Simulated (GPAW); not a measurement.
Consider K2S (Cmcm).

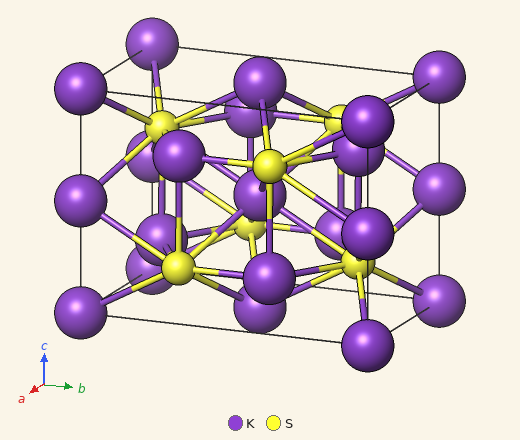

The structure (potassium purple, sulfur yellow). Some periodic images of atoms are drawn too.

```
K S
1.0
     2.54698   -4.38580    0.00000
     2.54698    4.38580    0.00000
     0.00000    0.00000    6.52940
K S
4 2
Direct
  0.00000 0.00000 0.50000
  0.00000 0.00000 0.00000
  0.65700 0.34300 0.75000
  0.34300 0.65700 0.25000
  0.34100 0.65900 0.75000
  0.65900 0.34100 0.25000
```

Absorber: atom 1, with 6 K at 3.26 to 3.32 Å, 6 S at 3.33 to 3.41 Å and 2 K at 3.42 Å (14-fold, site symmetry 2/m). Method: GPAW, RPBE, full core hole (charged cell), 18-atom cell with 8.3 Å between holes, 3×3×3 k points, dipole transitions, Gaussian full width 0.9 eV up to 4 eV, rising linearly to 3.5 eV at 25 eV.

Where do the maxima of the K K edge fall?

Main maxima up to 28 eV above the zero (height): 2.8 eV (2.63), 9.9 eV (0.92), 16.0 eV (1.30) and 24.5 eV (0.93). A K edge sees empty p states on the absorber. The total-energy difference plus the lowest empty eigenvalue puts the zero at 3625.13 eV. One term is added: -19.86 eV, since the hole is spin-paired here and a spin-polarised one costs that much less in the free atom (computed apart). The photon energy is then 3605.27 eV. The tabulated edge of the element is 3608.4 eV. The functional and the charged cell's background leave an error of a few eV in such absolute values.

The K K spectrum (energy from the lowest empty level; intensity scaled to a mean of 1 over the first 20 eV; polarised curves are means over the symmetry-equivalent atoms):

```tsv
E (eV)	isotropic	ε ∥ x	ε ∥ y	ε ∥ z
-2.0	0.00	0.00	0.00	0.00
-0.5	0.00	0.00	0.00	0.00
1.0	0.12	0.05	0.05	0.25
2.5	2.38	1.78	2.13	3.23
4.0	1.81	2.23	1.97	1.25
5.5	0.66	0.94	0.89	0.15
7.0	0.38	0.38	0.43	0.34
8.5	0.67	0.70	0.62	0.69
10.0	0.92	0.97	0.98	0.81
11.5	0.80	0.71	0.72	0.96
13.0	1.09	1.07	1.12	1.07
14.5	1.18	1.07	1.20	1.27
16.0	1.30	1.12	1.18	1.59
17.5	1.13	1.13	1.09	1.17
19.0	0.90	1.01	0.93	0.75
20.5	0.74	0.80	0.74	0.69
22.0	0.76	0.81	0.72	0.74
23.5	0.89	0.95	0.90	0.82
25.0	0.92	0.95	1.01	0.81
26.5	0.85	0.83	0.95	0.77
28.0	0.82	0.73	0.87	0.86
```

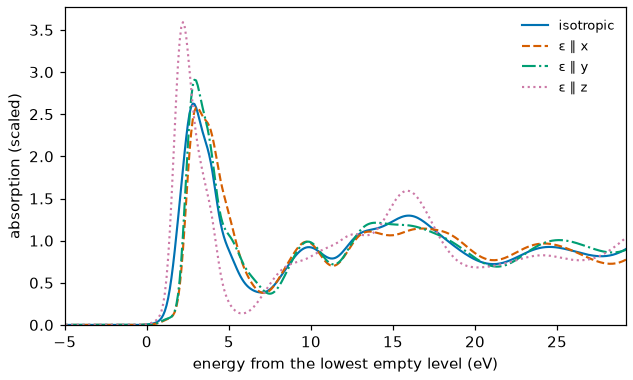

The K K edge.

The crystal has 2 inequivalent K sites and not all are shown here, while a measurement adds them all. The mesh is coarse (0.30 Å⁻¹ between points), so small maxima may be mesh ripples. The structure is a published determination, not relaxed.

Wall times of the underlying runs (GPAW, RPBE, K2S, cutoff 430 eV), all on 4 MPI ranks of Arm Neoverse V2, shared host:

| run | atoms | k-mesh | spectrum's k-mesh | empty bands | core hole | wall time |
| --- | --- | --- | --- | --- | --- | --- |
| SCF | 6 | 6×6×4 | – | – | – | 19 s |
| core-level spectrum | 18 | 3×3×3 | 3×3×3 | 262 | FCH | 10 min |

[Banner, clock and machine lines of the logs are left out without a mark of their own.]

[Logs are printed without paths, hosts, clocks, repeated set-up lines and the standing remarks that a program may print on its own settings, such as how far it seeks lower states.]

[Hosts, paths, dates, database ids (printed as entryN), source tags and the programs' standing remarks are cut or masked in the printed files.]

[Lists of maxima count a maximum above −3 eV only where it reaches 4 % of the highest in the window and stands out from its surroundings by 2 % of it (1.5 % where it reaches 55 %); shoulders and weaker maxima are passed over, and of the rest the first, up to two pre-edge ones and the few strongest are named.]
